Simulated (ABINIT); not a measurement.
Two runs on SnS2 (P-3m1).

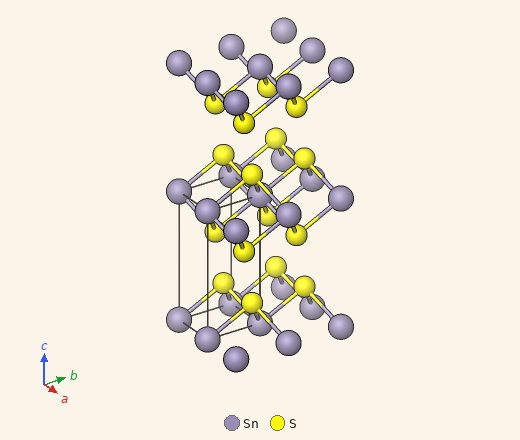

The structure (tin purple, sulfur yellow). Bonds to atoms that aren't drawn are left out. 2×2×2 cells are drawn. Some periodic images of atoms are drawn too.

```xyz
3
Lattice="3.6456 0.0000 0.0000 -1.8228 3.1572 0.0000 0.0000 0.0000 5.8934" Properties=species:S:1:pos:R:3 pbc="T T T"
Sn    0.0000    0.0000    0.0000
S     0.0000    2.1048    1.4866
S     1.8228    1.0524    4.4068
```

 The runs that relaxed it are not among those shown.

The first (ABINIT, G0W0 on PBE, norm-conserving files, 3×3×2 mesh, 194 bands, screening to 163.3 eV, Godby-Needs plasmon pole) moved the gap on the mesh from 1.88 eV to 2.76 eV.

Q: What gap does the second give (ABINIT, evGW on PBE, norm-conserving files, 3×3×2 mesh, 194 bands, screening to 163.3 eV, Godby-Needs plasmon pole, carried to self-consistency)?

3.02 eV, that is +0.26 eV from the first. Updating W too weakens the screening and widens the gap further.

A denser mesh or path gives a starting gap of 1.38 eV: the GW mesh misses a band edge, so its gaps are not the fundamental one.

The 3×3×2 mesh is coarse for this cell, which bears on the long-range parts of exchange and screening.

Wall times in the study that this comes from, which may hold more runs than are used here (ABINIT, PBE, SnS2, 3 atoms, cutoff 38 Ha), all on 8 MPI ranks of Intel Xeon Platinum 8259CL at 2.50GHz (Skylake/Cascade Lake), shared host:

| run | k-mesh | bands | screening cutoff | frequencies | runs | wall time |
| --- | --- | --- | --- | --- | --- | --- |
| SCF | 6×6×4 | – | – | – | 1 | 24 s |
| states at fixed density | 3×3×2 | 202 | – | – | 1 | 1.7 min |
| screening | 3×3×2 | 194 | 6 Ha | plasmon pole | 1 | 30 s |
| G0W0 self-energy | 3×3×2 | 194 | 6 Ha | plasmon pole | 1 | 15 s |
| screening, one cycle | 3×3×2 | 194 | 6 Ha | plasmon pole | 4 | 12 to 23 s each |
| evGW self-energy, one cycle | 3×3×2 | 194 | 6 Ha | plasmon pole | 2 | 80 to 84 s each |

Each time is that of one step. Some steps read the files of earlier runs, which need not all be listed here.

[Paths, hosts, dates, memory and timing lines, banners, echoed tables and standing remarks are left out of the program output.]

[Logs are printed without paths, hosts, clocks, repeated set-up lines and the standing remarks that a program may print on its own settings, such as how far it seeks lower states.]

[Runs of the session that timed out or met a known fault of the program may be left out.]

[Hosts, paths, dates, database ids (printed as entryN), source tags and the programs' standing remarks are cut or masked in the printed files.]

[G0W0 gaps are taken among the corrected bands and points alone; a level outside them can change the order at an edge.]

[Where the unnamed code stands beside ABINIT at settings called matched, ABINIT's density can come from a denser mesh and the files from another edition; pairs whose starting gaps differed by over 0.03 eV were left out, so agreement reads better than it is.]
